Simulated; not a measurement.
# Cost against accuracy in the optics of CsPbBr3, part 2 of 2

How far do the settings move the optical read-outs of CsPbBr3?

DFT, r2SCAN, plane-wave PAW, default files, scalar-relativistic, independent-particle optical response without local fields.

So far. Step 6 (Scissors of 1.6 eV): ε∞ goes from 4.49 to 3.71, the least direct gap goes from 1.89 to 3.49 eV, the onset goes from 1.93 to 3.49 eV and the main peak goes from 4.43 to 6.03 eV, at about the same cost.

## 7. Scissors of 2 eV

The input, input.yaml:

```yaml
crystal:
  lattice:
    - [5.87, 0.0, 0.0]
    - [0.0, 5.87, 0.0]
    - [0.0, 0.0, 5.87]
  atoms:
    - { symbol: Pb, position: [0.5, 0.5, 0.5] }
    - { symbol: Cs, position: [0.0, 0.0, 0.0] }
    - { symbol: Br, position: [0.5, 0.5, 0.0] }
    - { symbol: Br, position: [0.5, 0.0, 0.5] }
    - { symbol: Br, position: [0.0, 0.5, 0.5] }
kpoints:
  mp_grid: { grid: [4, 4, 4] }
scf:
  occupations: { method: fixed }
hamiltonian:
  xc: r2scan
  pseudopotentials: { kind: paw }
output:
  optics:
    e_range: [0, 14]
    de: 0.05
    sigma: 0.1
    scissors: 2.0
    nscf_kmesh: { grid: [4, 4, 4] }
    bands: { spectra_wanted_up_to: 14 }
```

Run with:

```console
> dft run input.yaml --threads 4 --pin off --max-ram 8192MiB --backend cpu --events-out ev --progress --plain --runs-dir out
```

Numbers of over 12 decimals in the logs are rounded to 6 here.

Output:

```text
[...]
Crystal: 5 atoms, lattice volume = 202.262 Å³
Basis set: ecut = 500 eV, 5137 PW (Γ), exchange–correlation on 180×180×180 points (64 copies of the dense FFT grid, shifted against one another)
Bands: 27, of which v1, the nominal top of the filled ones, is band 22 counted from 1 (21 counted from 0)
[...]
k-points: 10 of 64
[...]
SCF 1 converged in 10 iterations: F = -25992.714925 eV  dr2 = 2.13e-13
[...]
SCF converged after 10 iterations
Free energy (F): -25992.714925 eV
[...]
Fermi energy:    3.619109 eV
[...]
(head of the table of spectra)
# eps_inf(xx yy zz) = 3.581300 3.581300 3.581300
# eps_inf_bands = all
# eps_inf_summed_bands(xx yy zz) = 3.514709 3.514709 3.514709
# eps_inf_completed(xx yy zz) = 3.581300 3.581300 3.581300
# k_sum = mesh_cells
# eps2_relative_error = 0.0025
# eps_inf_relative_error = 0.0043
# f_sum_n_eff(xx yy zz) = 35.553083 35.553083 35.553083 of n_electrons = 44.000000
# f_sum_n_eff_momentum_only(xx yy zz) = 29.174201 29.174201 29.174201
# n_bands = 66
# n_bands_set_by = photon_energy
# valid_up_to_ev = 20.446775
# evaluated_top_ev = 44.100000
# all_electron_strengths = true
# band_completion = completed
# lanczos_steps = 8
# wanted_up_to_ev = 14.000000
# change_inside_cells = 0.0004 (estimated)
```

Elapsed: 52 s, on 4 threads of Intel Xeon at 2.50GHz (Skylake/Cascade Lake), shared host; peak memory 1.5 GiB.

Numbers from this step:

- electronic dielectric constant ε∞, mean over x, y and z (by symmetry where fewer were run): 3.581
- absorption onset, first axis (α over 10⁴ cm⁻¹, or the direct gap if that lies higher): 3.889 eV
- main peak of Im epsilon, first axis: 6.426 eV
- least direct gap on the mesh: 3.889 eV
- bands summed: 66
- spectra valid up to: 20.45 eV
- program's estimate of the k-sum error in Im epsilon: 0.25 %
- electrons in the f-sum: 35.55

The Im ε has structure finer than the step of the table below, so its rows give means over 1 eV, whole bins alone (the curve runs from 0 to 14 eV). Peaks (eV: height): base run 4.5: 4.66, 7.8: 4.23, 10.6: 3.59; scissors of 2 eV 6.5: 4.66, 9.8: 4.23, 12.6: 3.59.

The runs together. Table of Im ε by photon energy; means over each step:

```
photon energy (eV)  base run  scissors of 2 eV
                 1         0                 0
                 2     0.442                 0
                 3      2.48                 0
                 4      4.00             0.442
                 5      3.58              2.48
                 6      2.22              4.00
                 7      2.21              3.58
                 8      3.32              2.22
                 9      1.92              2.21
                10      2.19              3.32
                11      2.56              1.92
                12      1.81              2.19
                13      1.52              2.56
```

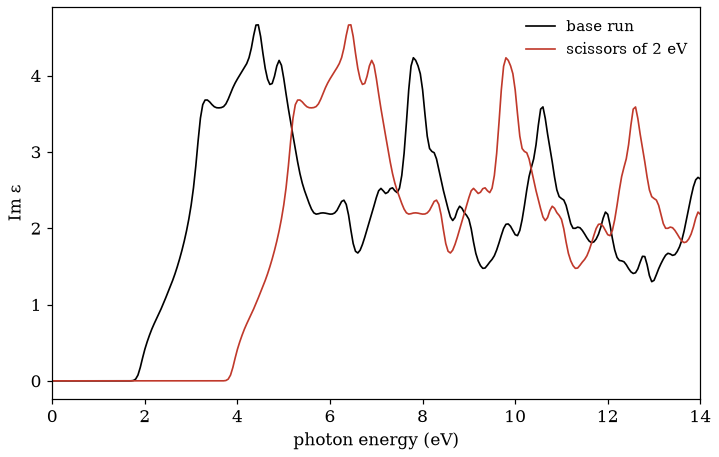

Im ε against photon energy.

ε∞ goes from 4.49 to 3.58, the least direct gap goes from 1.89 to 3.89 eV, the onset goes from 1.93 to 3.89 eV and the main peak goes from 4.43 to 6.43 eV, at about the same cost.

## 8. Cost and result

Times are for 4 threads of Intel Xeon at 2.50GHz (Skylake/Cascade Lake), shared host. Results by setting:

```
no.                 run  least direct gap on the mesh (eV)  absorption onset, first axis (α over 10⁴ cm⁻¹, or the direct gap if that lies higher) (eV)  electronic dielectric constant ε∞, mean over x, y and z (by symmetry where fewer were run)  main peak of Im epsilon, first axis (eV)  time  memory (GiB)
  1            spectrum                              1.889                                                                                       1.928                                                                                       4.485                                     4.426  59 s           1.6
  2  scissors of 0.4 eV                              2.289                                                                                       2.310                                                                                       4.244                                     4.826  53 s           1.6
  3  scissors of 0.8 eV                              2.689                                                                                       2.698                                                                                       4.041                                     5.226  55 s           1.5
  4  scissors of 1.2 eV                              3.089                                                                                       3.089                                                                                       3.867                                     5.626  56 s           1.6
  5  scissors of 1.6 eV                              3.489                                                                                       3.489                                                                                       3.715                                     6.026  62 s           1.5
  6    scissors of 2 eV                              3.889                                                                                       3.889                                                                                       3.581                                     6.426  52 s           1.5
```

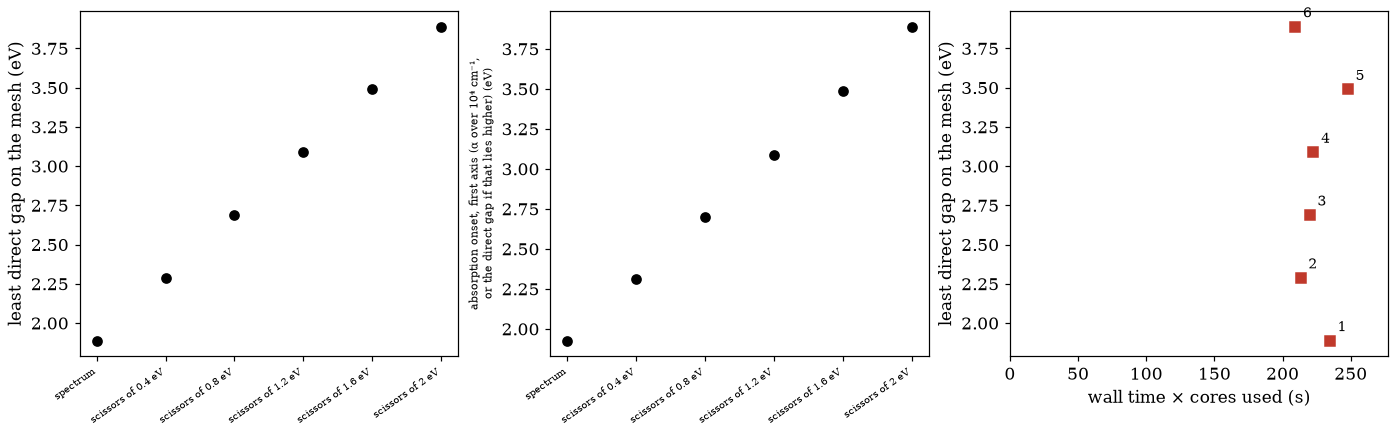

The series as plots; the last panel sets the first result against cost, with the runs numbered as in the table.

## 9. Outcome

```
electronic dielectric constant ε∞, mean over x, y and z (by symmetry where fewer were run) (independent particles)                                  : 4.49
absorption onset, first axis (α over 10⁴ cm⁻¹, or the direct gap if that lies higher)                                                               : 1.93 eV
main peak of Im epsilon, first axis                                                                                                                 : 4.43 eV
photocurrent from vertical transitions in a film 500 nm thick on a perfect mirror (two passes), AM1.5G, no front reflection, all carriers collected : 16.0 mA/cm²
```

In words: ε∞ moves most in “scissors of 2 eV” (-20 %), “scissors of 1.6 eV” (-17 %) and “scissors of 1.2 eV” (-14 %). The absorption coefficient passes 10⁴ cm⁻¹ at 1.93 eV, inside the visible range. Across the runs of step 8 the least direct gap on the mesh runs from 1.89 eV (spectrum) to 3.89 eV (scissors of 2 eV). Excitons and phonon-assisted transitions are missing, and so are local fields; r2SCAN gaps are as a rule too small, which pulls the onset down and ε∞ up, while the missing spin-orbit coupling works the other way with such heavy atoms. In the base run ε includes the program's bounded estimate of what the bands above those summed add. Spin-orbit coupling is left out although heavy atoms are present.

[Logs are printed without paths, hosts, clocks, repeated set-up lines and the standing remarks that a program may print on its own settings, such as how far it seeks lower states.]

[Hosts, paths, dates, database ids (printed as entryN), source tags and the programs' standing remarks are cut or masked in the printed files.]
